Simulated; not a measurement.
# Tl3C: a trial structure relaxed, part 2 of 4

The task: take a trial cell of Tl3C to zero force and stress.

DFT PBE, scalar-relativistic, plane waves, PAW. The steps go on from the part before.

## 3. Coarse relaxation

The input, input.yaml:

```yaml
crystal:
  lattice:
    - [6.4636097, 0.0, 0.0]
    - [-3.23180485, 5.5976502, 0.0]
    - [0.0, 0.0, 5.22104193]
  atoms:
    - { symbol: Tl, position: [0.34177601, 0.17088801, 0.75] }
    - { symbol: Tl, position: [0.82911199, 0.17088801, 0.75] }
    - { symbol: Tl, position: [0.82911199, 0.65822399, 0.75] }
    - { symbol: Tl, position: [0.65822399, 0.82911199, 0.25] }
    - { symbol: Tl, position: [0.17088801, 0.82911199, 0.25] }
    - { symbol: Tl, position: [0.17088801, 0.34177601, 0.25] }
    - { symbol: C, position: [0.66666667, 0.33333333, 0.25] }
    - { symbol: C, position: [0.33333333, 0.66666667, 0.75] }
basis:
  ecutwfc: 420
kpoints:
  mp_grid: { grid: [3, 3, 4] }
hamiltonian:
  xc: pbe
scf:
  occupations: { method: gaussian, width: 0.1 }
  lower_state_search: "off"
output:
  forces: true
  stress: true
  eigenvalues: true
relax:
  adjacent_minimum: "off"
  f_tol: 0.04
  max_steps: 70
  cell: { stress_tol: 0.4 }
```

The run is started by

```sh
> dft run input.yaml --threads 1 --pin off --max-ram 2560MiB --backend cpu --events-out ev --progress --plain --runs-dir out
```

The log of the run:

```text
Warning: RAYON_NUM_THREADS=1 ignored (pool sized by the plan → 1); use --threads N
Engine: dft, aarch64-unknown-linux-gnu
Pseudopotentials: kind: paw
Pseudopotential: Tl, paw, valence charge 13, recommended cutoff 420 eV (normal), Tl.paw
Pseudopotential: C, paw, valence charge 4, recommended cutoff 420 eV (normal), C.paw
Functional definition: PBE
  parameter kappa = 0.804
  parameter beta = 0.06672455060314922
  exchange = pbe_x(kappa = kappa, mu = beta*pi^2/3)
  correlation = pbe_c(beta = beta)
Crystal: 8 atoms, lattice volume = 188.903 Å³
Basis set: ecut = 420 eV, 3713 PW (Γ), exchange–correlation on 90×90×72 points (8 copies of the dense FFT grid, shifted against one another)
Bands: 52, of which v1, the nominal top of the filled ones, is band 43 counted from 1 (42 counted from 0)
Symmetry: 24 space group operations
Space group: P63/mmc (ITA 194), of the structure as read, at distance tolerance 5.7e-5 Å
k-points: 9 of 36
Non-local potential: Tl, projectors of the file, l = 0: 2, l = 1: 2, l = 2: 2, l = 3: 1
Non-local potential: C, projectors of the file, l = 0: 2, l = 1: 2, l = 2: 1
PAW form: soft (Blöchl's): semilocal exchange-correlation on the pseudo side does not see the compensation charge
PAW one-centre angular grid: Tl, 590 points (default); XC on 64 Gauss nodes
PAW one-centre angular grid: C, 110 points (default); XC on 64 Gauss nodes
Initial density: superposition of atomic densities (neutral atoms: chi_scale 0, normalization atom), corrected by the library's trained network
Initial wavefunctions: pseudopotential atomic-orbital guess
Functional: x = pbe(κ = 0.804, μ = 0.2195149727645171), c = pbe(β = 0.06672455060314922)
SCF iter   1: F=—  HF=-69155.558637 eV  |F-HF|=—  |Δ(HF+E_count)|=         —  Δρ=2.47e-3  dr2=2.71e-2  ethr=1.77e-3  ⟨swp⟩=5.8  Hψ=1818  notcnv=0  defer=1
preconditioner: auto → Resta (q_TF=auto, 2.393 Å⁻¹)  ε∞=5.8  [insulator: Δε(μ)=0.096 eV  Ē_g=11.415 eV  σ=0.100 eV  W_gap=0.50  n_scr=44 (ndim 8)  ℏωp=25.1 eV  f_vac=0.000  D(μ)=8.85/eV (n_scr^D=70)  ε∞_Penn≈5.8]
SCF iter   2: F=—  HF=-69155.555914 eV  |F-HF|=—  |Δ(HF+E_count)|=   2.72e-3  Δρ=1.24e-3  dr2=5.17e-3  ethr=3.15e-5  ⟨swp⟩=1.1  Hψ=548  notcnv=0  defer=1
SCF iter   3: F=—  HF=-69155.555668 eV  |F-HF|=—  |Δ(HF+E_count)|=   2.46e-4  Δρ=2.50e-4  dr2=1.57e-4  ethr=6.01e-6  ⟨swp⟩=2.0  Hψ=504  notcnv=0  defer=1
SCF iter   4: F=—  HF=-69155.555687 eV  |F-HF|=—  |Δ(HF+E_count)|=   1.93e-5  Δρ=5.79e-5  dr2=8.23e-6  ethr=1.82e-7  ⟨swp⟩=2.1  Hψ=647  notcnv=0  defer=1
SCF iter   5: F=—  HF=-69155.555670 eV  |F-HF|=—  |Δ(HF+E_count)|=   1.69e-5  Δρ=1.43e-5  dr2=3.24e-7  ethr=9.57e-9  ⟨swp⟩=2.0  Hψ=845  notcnv=0  defer=1
SCF iter   6: F=-69155.555671 eV  HF=-69155.555671 eV  |F-HF|=7.49e-9  |Δ(HF+E_count)|=   2.06e-7  Δρ=3.02e-6  dr2=2.55e-8  ethr=1.16e-10  ⟨swp⟩=7.8  Hψ=1649  notcnv=0
SCF 1 converged in 6 iterations: F = -69155.555671 eV  dr2 = 2.55e-8
relax step   1: F+E_penalty+E_count = -69155.55567054 eV  Δ(F+E_penalty+E_count) = +0.000e0 eV  max|allowed force component| = 4.573e-1 eV/Å  Δτ_max = 0.0000 Å  P = +1.600 GPa  Ω = 188.903 Å³  (6 SCF iters, dr2 threshold 1.00e-7 eV, accepted)
Crystal: 8 atoms, lattice volume = 199.061 Å³
Basis set: ecut = 420 eV, 3859 PW (Γ), exchange–correlation on 90×90×72 points (8 copies of the dense FFT grid, shifted against one another)
Initial density: handed on by an earlier stage of this run
Initial wavefunctions: those handed on with the density
iter 1 solved again at ethr=9.01e-5 eV; its pass at ethr=3.10e-3 eV (dr2=7.75e-2 eV) is discarded
SCF iter   1: F=—  HF=-69155.565687 eV  |F-HF|=—  |Δ(HF+E_count)|=         —  Δρ=4.01e-3  dr2=7.90e-2  ethr=9.01e-5  ⟨swp⟩=1.6  Hψ=2341  notcnv=0
preconditioner: auto → Kerker (q_TF=auto, 2.372 Å⁻¹)  [metal: Δε(μ)=0.137 eV  Ē_g=11.349 eV  σ=0.100 eV  W_gap=0.50  n_scr=46 (ndim 8)  ℏωp=24.4 eV  f_vac=0.000  D(μ)=7.58/eV (n_scr^D=70)]
SCF iter   2: F=—  HF=-69155.551468 eV  |F-HF|=—  |Δ(HF+E_count)|=   1.42e-2  Δρ=1.95e-3  dr2=2.51e-2  ethr=9.01e-5  ⟨swp⟩=1.9  Hψ=712  notcnv=0
SCF iter   3: F=—  HF=-69155.545988 eV  |F-HF|=—  |Δ(HF+E_count)|=   5.48e-3  Δρ=5.68e-4  dr2=1.54e-3  ethr=2.92e-5  ⟨swp⟩=2.0  Hψ=832  notcnv=0
SCF iter   4: F=—  HF=-69155.545708 eV  |F-HF|=—  |Δ(HF+E_count)|=   2.80e-4  Δρ=1.30e-4  dr2=1.18e-4  ethr=1.79e-6  ⟨swp⟩=2.4  Hψ=702  notcnv=0
SCF iter   5: F=—  HF=-69155.545707 eV  |F-HF|=—  |Δ(HF+E_count)|=   8.82e-7  Δρ=5.25e-5  dr2=8.42e-6  ethr=1.37e-7  ⟨swp⟩=2.9  Hψ=855  notcnv=0
SCF iter   6: F=—  HF=-69155.545709 eV  |F-HF|=—  |Δ(HF+E_count)|=   1.82e-6  Δρ=1.81e-5  dr2=1.15e-6  ethr=9.79e-9  ⟨swp⟩=3.0  Hψ=886  notcnv=0
SCF iter   7: F=-69155.545709 eV  HF=-69155.545709 eV  |F-HF|=6.75e-9  |Δ(HF+E_count)|=   2.29e-7  Δρ=3.82e-6  dr2=3.17e-8  ethr=9.30e-10  ⟨swp⟩=5.7  Hψ=1591  notcnv=0
SCF 2 converged in 7 iterations: F = -69155.545709 eV  dr2 = 3.17e-8
relax step   2: F+E_penalty+E_count = -69155.54570932 eV  Δ(F+E_penalty+E_count) = +9.961e-3 eV  max|allowed force component| = 6.300e-1 eV/Å  Δτ_max = 0.0936 Å  P = -0.228 GPa  Ω = 199.061 Å³  energy of the carried Pulay correction = -5.552e-3 eV  (7 SCF iters, dr2 threshold 8.00e-7 eV, rejected (line search))
Crystal: 8 atoms, lattice volume = 194.704 Å³
Basis set: ecut = 420 eV, 3737 PW (Γ), exchange–correlation on 90×90×72 points (8 copies of the dense FFT grid, shifted against one another)
iter 1 solved again at ethr=3.06e-5 eV; its pass at ethr=3.10e-3 eV (dr2=2.63e-2 eV) is discarded
SCF iter   1: F=—  HF=-69155.663811 eV  |F-HF|=—  |Δ(HF+E_count)|=         —  Δρ=2.39e-3  dr2=2.82e-2  ethr=3.06e-5  ⟨swp⟩=1.3  Hψ=2035  notcnv=0
preconditioner: auto → Kerker (q_TF=auto, 2.381 Å⁻¹)  [metal: Δε(μ)=0.087 eV  Ē_g=11.342 eV  σ=0.100 eV  W_gap=0.45  n_scr=46 (ndim 8)  ℏωp=24.7 eV  f_vac=0.000  D(μ)=7.95/eV (n_scr^D=70)]
SCF iter   2: F=—  HF=-69155.659205 eV  |F-HF|=—  |Δ(HF+E_count)|=   4.61e-3  Δρ=1.15e-3  dr2=8.60e-3  ethr=3.06e-5  ⟨swp⟩=1.1  Hψ=469  notcnv=0
SCF iter   3: F=—  HF=-69155.657478 eV  |F-HF|=—  |Δ(HF+E_count)|=   1.73e-3  Δρ=3.07e-4  dr2=4.28e-4  ethr=9.99e-6  ⟨swp⟩=2.2  Hψ=833  notcnv=0
SCF iter   4: F=—  HF=-69155.657399 eV  |F-HF|=—  |Δ(HF+E_count)|=   7.87e-5  Δρ=6.90e-5  dr2=3.25e-5  ethr=4.98e-7  ⟨swp⟩=2.2  Hψ=597  notcnv=0
SCF iter   5: F=—  HF=-69155.657434 eV  |F-HF|=—  |Δ(HF+E_count)|=   3.49e-5  Δρ=2.42e-5  dr2=1.57e-6  ethr=3.78e-8  ⟨swp⟩=2.6  Hψ=742  notcnv=0
SCF iter   6: F=—  HF=-69155.657399 eV  |F-HF|=—  |Δ(HF+E_count)|=   3.48e-5  Δρ=6.25e-6  dr2=1.25e-7  ethr=1.83e-9  ⟨swp⟩=2.8  Hψ=807  notcnv=0
SCF iter   7: F=-69155.657399 eV  HF=-69155.657399 eV  |F-HF|=1.46e-10  |Δ(HF+E_count)|=   1.02e-8  Δρ=1.40e-6  dr2=4.34e-9  ethr=5.95e-12  ⟨swp⟩=3.1  Hψ=1827  notcnv=0
SCF 3 converged in 7 iterations: F = -69155.657399 eV  dr2 = 4.34e-9
relax step   3: F+E_penalty+E_count = -69155.65739924 eV  Δ(F+E_penalty+E_count) = -1.017e-1 eV  max|allowed force component| = 7.125e-2 eV/Å  Δτ_max = 0.0337 Å  P = +0.210 GPa  Ω = 194.704 Å³  energy of the carried Pulay correction = -3.207e-3 eV  (7 SCF iters, accepted)
Crystal: 8 atoms, lattice volume = 195.672 Å³
iter 1 solved again at ethr=9.47e-7 eV; its pass at ethr=3.10e-3 eV (dr2=8.15e-4 eV) is discarded
SCF iter   1: F=—  HF=-69155.662721 eV  |F-HF|=—  |Δ(HF+E_count)|=         —  Δρ=4.57e-4  dr2=9.17e-4  ethr=9.47e-7  ⟨swp⟩=2.7  Hψ=2274  notcnv=0
preconditioner: auto → Kerker (q_TF=auto, 2.379 Å⁻¹)  [metal: Δε(μ)=0.073 eV  Ē_g=11.337 eV  σ=0.100 eV  W_gap=0.38  n_scr=46 (ndim 8)  ℏωp=24.6 eV  f_vac=0.000  D(μ)=7.56/eV (n_scr^D=70)]
SCF iter   2: F=—  HF=-69155.662555 eV  |F-HF|=—  |Δ(HF+E_count)|=   1.66e-4  Δρ=2.43e-4  dr2=2.99e-4  ethr=9.47e-7  ⟨swp⟩=1.3  Hψ=556  notcnv=0
SCF iter   3: F=—  HF=-69155.662485 eV  |F-HF|=—  |Δ(HF+E_count)|=   6.98e-5  Δρ=6.36e-5  dr2=1.23e-5  ethr=3.48e-7  ⟨swp⟩=2.4  Hψ=856  notcnv=0
SCF iter   4: F=—  HF=-69155.662483 eV  |F-HF|=—  |Δ(HF+E_count)|=   1.68e-6  Δρ=1.47e-5  dr2=1.18e-6  ethr=1.43e-8  ⟨swp⟩=2.3  Hψ=857  notcnv=0
iter 5 did not close the SCF: its close was put off for the readings that it lacked (scf_convergence_deferred on its scf_iter line)
SCF iter   5: F=-69155.662483 eV  HF=-69155.662483 eV  |F-HF|=4.85e-9  |Δ(HF+E_count)|=   7.63e-8  Δρ=4.18e-6  dr2=4.83e-8  ethr=1.37e-9  ⟨swp⟩=2.9  Hψ=876  notcnv=0
SCF iter   6: F=-69155.662483 eV  HF=-69155.662483 eV  |F-HF|=5.09e-10  |Δ(HF+E_count)|=   8.91e-9  Δρ=1.54e-6  dr2=8.38e-9  ethr=5.62e-11  ⟨swp⟩=1.7  Hψ=1420  notcnv=0
SCF 4 converged in 6 iterations: F = -69155.662483 eV  dr2 = 8.38e-9
relax step   4: F+E_penalty+E_count = -69155.66248300 eV  Δ(F+E_penalty+E_count) = -5.084e-3 eV  max|allowed force component| = 7.634e-3 eV/Å  Δτ_max = 0.0047 Å  P = -0.002 GPa  Ω = 195.672 Å³  energy of the carried Pulay correction = -3.732e-3 eV  (6 SCF iters, dr2 threshold 8.00e-7 eV, accepted)
Initial wavefunctions: pseudopotential atomic-orbital guess (no wavefunctions were taken with the density)
iter 1 solved again at ethr=6.00e-8 eV; its pass at ethr=3.10e-3 eV (dr2=5.16e-5 eV) is discarded
SCF iter   1: F=—  HF=-69155.666544 eV  |F-HF|=—  |Δ(HF+E_count)|=         —  Δρ=9.18e-5  dr2=4.77e-6  ethr=6.00e-8  ⟨swp⟩=3.0  Hψ=2838  notcnv=0
preconditioner: auto → Kerker (q_TF=auto, 2.379 Å⁻¹)  [metal: Δε(μ)=0.072 eV  Ē_g=11.334 eV  σ=0.100 eV  W_gap=0.38  n_scr=46 (ndim 8)  ℏωp=24.6 eV  f_vac=0.000  D(μ)=7.58/eV (n_scr^D=70)]
SCF iter   2: F=—  HF=-69155.666553 eV  |F-HF|=—  |Δ(HF+E_count)|=   8.48e-6  Δρ=4.70e-5  dr2=8.37e-7  ethr=5.55e-9  ⟨swp⟩=2.2  Hψ=675  notcnv=0
SCF iter   3: F=—  HF=-69155.666557 eV  |F-HF|=—  |Δ(HF+E_count)|=   3.84e-6  Δρ=7.10e-6  dr2=3.39e-8  ethr=9.74e-10  ⟨swp⟩=3.0  Hψ=913  notcnv=0
iter 4 did not close the SCF: its close was put off for the readings that it lacked (scf_convergence_deferred on its scf_iter line)
SCF iter   4: F=-69155.666557 eV  HF=-69155.666557 eV  |F-HF|=2.04e-10  |Δ(HF+E_count)|=   7.87e-8  Δρ=6.99e-7  dr2=9.82e-10  ethr=3.94e-11  ⟨swp⟩=2.0  Hψ=588  notcnv=0
iter 5 did not close the SCF: its close was put off for the readings that it lacked (scf_convergence_deferred on its scf_iter line)
SCF iter   5: F=-69155.666557 eV  HF=-69155.666557 eV  |F-HF|=2.91e-11  |Δ(HF+E_count)|=  2.47e-10  Δρ=1.81e-7  dr2=1.16e-10  ethr=1.14e-12  ⟨swp⟩=2.4  Hψ=846  notcnv=0
SCF iter   6: F=-69155.666557 eV  HF=-69155.666557 eV  |F-HF|=4.37e-11  |Δ(HF+E_count)|=  4.37e-11  Δρ=4.99e-8  dr2=1.18e-11  ethr=1.00e-12  ⟨swp⟩=2.0  Hψ=1006  notcnv=0
SCF 5 converged in 6 iterations: F = -69155.666557 eV  dr2 = 1.18e-11
relax step   5: F+E_penalty+E_count = -69155.66655686 eV  Δ(F+E_penalty+E_count) = -4.074e-3 eV  max|allowed force component| = 7.731e-3 eV/Å  Δτ_max = 0.0000 Å  P = +0.012 GPa  Ω = 195.672 Å³  stress off target by 2.04e-1 GPa  SCF on the basis re-selected at this cell (its energy is not comparable with the rows above)  (6 SCF iters)
basis re-selected at this cell: Δ(F+E_penalty+E_count) = -4.074e-3 eV, ΔP = +0.013 GPa vs the last step (what re-selecting the basis moved, of the pressure what is left beyond the Pulay correction that the steps carried, after the strain that the cell walked since its last selection, with what the two solves' SCF thresholds leave and, on support functions, any second-order correction that the steps lacked; it is no measure of the basis error at this ecutwfc). This SCF's stress stands 2.04e-1 GPa from its target on what of the cell is left free (relax.cell.stress_tol is 4.00e-1 GPa) and its largest allowed force component is 7.73e-3 eV/Å (relax.f_tol is 4.00e-2 eV/Å): within both
SCF converged after 6 iterations
Free energy (F): -69155.666557 eV
Harris-Foulkes:  -69155.666557 eV  (|F-HF|=4.37e-11)
Internal energy: -69155.628644 eV  (E = F + TS)
E sigma→0 (E₀):  -69155.647600 eV
Entropy (-TS):   -0.037913 eV (-4.739 meV/atom)
Fermi energy:    9.298481 eV
--- Per-component energies (eV) ---
  E_band       = 9.743084
  E_kinetic    = 2150.578526
  E_local      = -5591.863046  (includes V_loc(G=0)·N_el)
  E_nonlocal   = 1960.428813
  E_hartree    = 2048.290233
  E_xc         = -1472.420168
  E_vxc        = -960.948370  (∫ρ·V_xc dr)
  E_paw        = -61179.776464  (= ΣΔE_a)
  E_vpaw       = -1645.033408  (= ΣTr[D̂ρ^β])
  E_aug_tail   = 0.000205  (compensation charges beyond the density's cutoff)
  E_ewald      = -7070.866744
  E_smearing   = -0.037913  (= −TS)
  E_closure    = 0.000000  (closes the sum)
  Σ components = -69155.666557   (vs F -69155.666557, Δ=0.00e0)
--- Forces (eV/Å), atoms counted from 1 ---
  atom   1  Tl    -0.00669552    -0.00386566     0.00000000
  atom   2  Tl     0.00669552    -0.00386566     0.00000000
  atom   3  Tl     0.00000000     0.00773133     0.00000000
  atom   4  Tl     0.00669552     0.00386566    -0.00000000
  atom   5  Tl    -0.00669552     0.00386566    -0.00000000
  atom   6  Tl    -0.00000000    -0.00773133    -0.00000000
  atom   7  C     -0.00000000    -0.00000000    -0.00000000
  atom   8  C      0.00000000     0.00000000     0.00000000
  max |Σ_I F_I| component: 6.36e-18 eV/Å
--- Stress (GPa, compression-positive) ---
       -0.084034      -0.000000      -0.000000
       -0.000000      -0.084034      -0.000000
       -0.000000      -0.000000       0.203580
  P = ⅓ Tr σ = 0.0118 GPa (0.118 kbar)
--- Band table (eV; the first three rows and the last of 9) ---
  k-point 0: bands = ["-2.6986", "-2.5997", "-2.5281", "-2.5281", "-2.5066", "-2.3681", "-2.3681", "-2.3226", "-2.2045", "-2.2045", "-2.1346", "-2.1130", "-2.1130", "-2.0361", "-1.9569", "-1.9022", "-1.9022", "-1.7956", "-1.7956", "-1.7636", "-1.7636", "-1.7524", "-1.7524", "-1.6530", "-1.6530", "-1.5875", "-1.5875", "-1.4899", "-1.4873", "-1.4287", "-1.1663", "1.2602", "2.5716", "3.8929", "4.1834", "4.1834", "5.1136", "5.1136", "6.3927", "7.1460", "8.8832", "8.8832", "8.9522", "8.9595", "8.9595", "9.5446", "11.2760", "11.4657", "11.4657", "12.5629", "12.5629", "13.3283"]
  k-point 1: bands = ["-2.6836", "-2.6197", "-2.5338", "-2.4989", "-2.4989", "-2.3810", "-2.3810", "-2.2595", "-2.2595", "-2.2299", "-2.1711", "-2.1632", "-2.1632", "-2.0503", "-1.8878", "-1.8278", "-1.8278", "-1.7959", "-1.7959", "-1.7508", "-1.7508", "-1.7377", "-1.7377", "-1.7209", "-1.7209", "-1.6104", "-1.5238", "-1.5238", "-1.4593", "-1.4333", "-0.8408", "1.0938", "2.6133", "2.8048", "4.4857", "4.4857", "5.3911", "5.3911", "6.6832", "7.5705", "7.5705", "8.0832", "8.2569", "8.2569", "8.4873", "9.9614", "12.0778", "12.0778", "12.2841", "12.2841", "12.3574", "14.3868"]
  k-point 2: bands = ["-2.6522", "-2.6522", "-2.4464", "-2.4464", "-2.4331", "-2.4331", "-2.4331", "-2.4331", "-2.2510", "-2.2510", "-2.2510", "-2.2510", "-1.9696", "-1.9696", "-1.8381", "-1.8381", "-1.8284", "-1.8284", "-1.8284", "-1.8284", "-1.7439", "-1.7439", "-1.7439", "-1.7439", "-1.5689", "-1.5689", "-1.5689", "-1.5689", "-1.4449", "-1.4449", "0.1004", "0.1004", "2.5137", "2.5137", "5.2954", "5.2954", "5.2954", "5.2954", "6.9353", "6.9353", "7.0738", "7.0738", "7.0738", "7.0738", "10.6553", "10.6553", "12.1893", "12.1893", "12.1893", "12.1893", "13.1546", "13.1546"]
  k-point 8: bands = ["-2.4401", "-2.4401", "-2.3709", "-2.3709", "-2.2280", "-2.2280", "-2.1918", "-2.1918", "-2.1666", "-2.1666", "-2.1073", "-2.1073", "-2.0802", "-2.0802", "-1.9502", "-1.9502", "-1.9476", "-1.9476", "-1.9095", "-1.9095", "-1.8902", "-1.8902", "-1.7885", "-1.7885", "-1.7497", "-1.7497", "-1.6620", "-1.6620", "-1.5868", "-1.5868", "0.7290", "0.7290", "2.2185", "2.2185", "2.5532", "2.5532", "5.0120", "5.0120", "8.2879", "8.2879", "9.1021", "9.1021", "10.1402", "10.1402", "10.9600", "10.9600", "11.2763", "11.2763", "11.4413", "11.4413", "14.2864", "14.2864"]
--- Relaxed structure (4 steps of the walk, 3 accepted, 1 SCFs on fresh bases) ---
  F+E_penalty+E_count = -69155.66655686 eV   max|allowed force component| = 7.731e-3 eV/Å   (the final SCF, on the basis selected at the relaxed cell)
  cell:  # Å, volume = 195.6720 Å³
    - [6.487342374313265, 2.0249129880995983e-33, 1.0124564940497991e-33]
    - [-3.2436711871566324, 5.618203299202545, 3.3084812434066394e-18]
    - [8.178213186199782e-34, 3.085887591887825e-18, 5.368642863976699]
  atoms:
    - { symbol: Tl, position: [0.34864083086880515, 0.17432041543440255, 0.75] }
    - { symbol: Tl, position: [0.8256795845655975, 0.17432041543440255, 0.75] }
    - { symbol: Tl, position: [0.8256795845655975, 0.6513591691311951, 0.75] }
    - { symbol: Tl, position: [0.6513591691311948, 0.8256795845655973, 0.24999999999999997] }
    - { symbol: Tl, position: [0.17432041543440244, 0.8256795845655973, 0.24999999999999997] }
    - { symbol: Tl, position: [0.17432041543440255, 0.3486408308688051, 0.24999999999999997] }
    - { symbol: C, position: [0.6666666666666667, 0.33333333333333337, 0.24999999999999997] }
    - { symbol: C, position: [0.33333333333333337, 0.6666666666666666, 0.75] }
```

It took 28 s on 1 thread of Arm Neoverse V1, shared host; peak memory 0.44 GiB.

Step by step:

| step | E - E(step 1) (eV/cell) | largest force component (eV/Å) | pressure (GPa) | volume (Å³) |
| --- | --- | --- | --- | --- |
| 1 | 0.0000 | 0.4573 | 1.60 | 188.90 |
| 2 | 0.0100 | 0.6300 | -0.23 | 199.06 |
| 3 | -0.1017 | 0.0712 | 0.21 | 194.70 |
| 4 | -0.1068 | 0.0076 | 0.00 | 195.67 |
| 5 | -0.1109 | 0.0077 | 0.01 | 195.67 |

Step 1 is the start. Step 5 repeats the geometry before it on a plane-wave basis chosen anew for that cell, so its energy need not be comparable with the rows above. Step 2 was tried and not accepted.

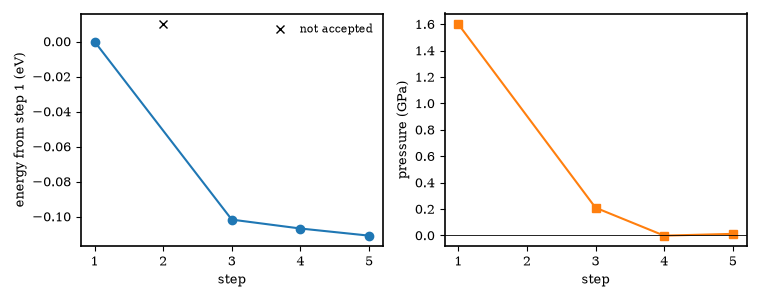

Energy and pressure along the relaxation.

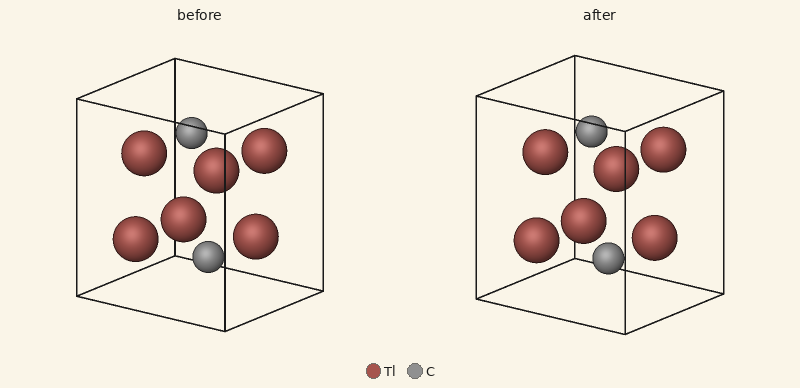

The structure before (left) and after (right) the relaxation, drawn at the same scale.

|  | before | after | change |
| --- | --- | --- | --- |
| a (Å) | 6.464 | 6.487 | +0.4 % |
| b (Å) | 6.464 | 6.487 | +0.4 % |
| c (Å) | 5.221 | 5.369 | +2.8 % |
| volume (Å³/atom) | 23.61 | 24.46 | +3.6 % |
| shortest distance (Å) | 3.150 | 3.095 | -1.8 % |
| space group (0.01 Å) | P6_3/mmc | P6_3/mmc | same |

Forces and stress were held to the start's 24 operations: a distortion of lower symmetry was not tested.

(Continued in part 3 of 4.)
